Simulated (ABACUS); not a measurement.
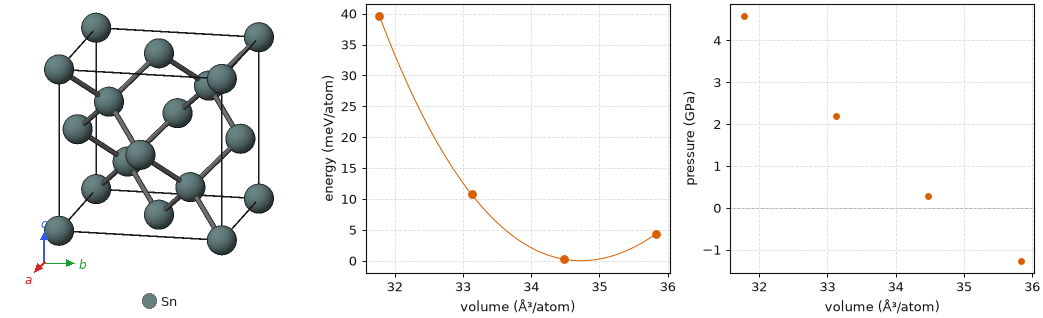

Calculation (ABACUS 3.10.1): DFT in plane waves or numerical atomic orbitals with pseudopotentials, no spin polarisation; energies at scaled volumes of the given cell, shape and fractions fixed, counted from the fit's minimum, third-order Birch-Murnaghan fit. Level: r2SCAN.

- k mesh: 4×4×4
- occupations: Fermi–Dirac
- smearing width: 0.05 eV
- potentials: SG15 ONCV 1.2 PBE
- wave cutoff: 1143 eV
- density cutoff: 4572 eV
- program settings: basis pw

Cell as given: a = 4.573 Å, b = 4.573 Å, c = 4.573 Å, α = 60.00°, β = 60.00°, γ = 60.00°; 2 atoms.

Energy and pressure against volume for Sn, space group Fd-3m (No. 227). The conventional cell is drawn beside the plot.

A third-order Birch–Murnaghan fit gives V0 = 34.73 Å³/atom, B0 = 42.4 GPa and B′ = 4.9. The energy is 39.67 meV/atom at volume 31.77 Å³/atom and 4.36 meV/atom at 35.83 Å³/atom; the lowest computed point is at volume 34.48 Å³/atom (0.24 meV/atom), and no other minimum shows among the points. The pressure falls from 4.59 GPa at volume 31.77 Å³/atom to −1.26 GPa at 35.83 Å³/atom, and changes sign near 34.7 Å³/atom.

Keep in mind: coarse k mesh.

Timing: 5 timed runs behind this (r2SCAN equation of state; inputs of 2 atoms) took 12 to 67 s of wall time each (median 18 s), on 4 MPI ranks of Intel Xeon Platinum 8488C (Sapphire Rapids). Launch command: `OMP_NUM_THREADS=1 mpirun -np 4 abacus > log`. The hosts were shared, so the times are rough.
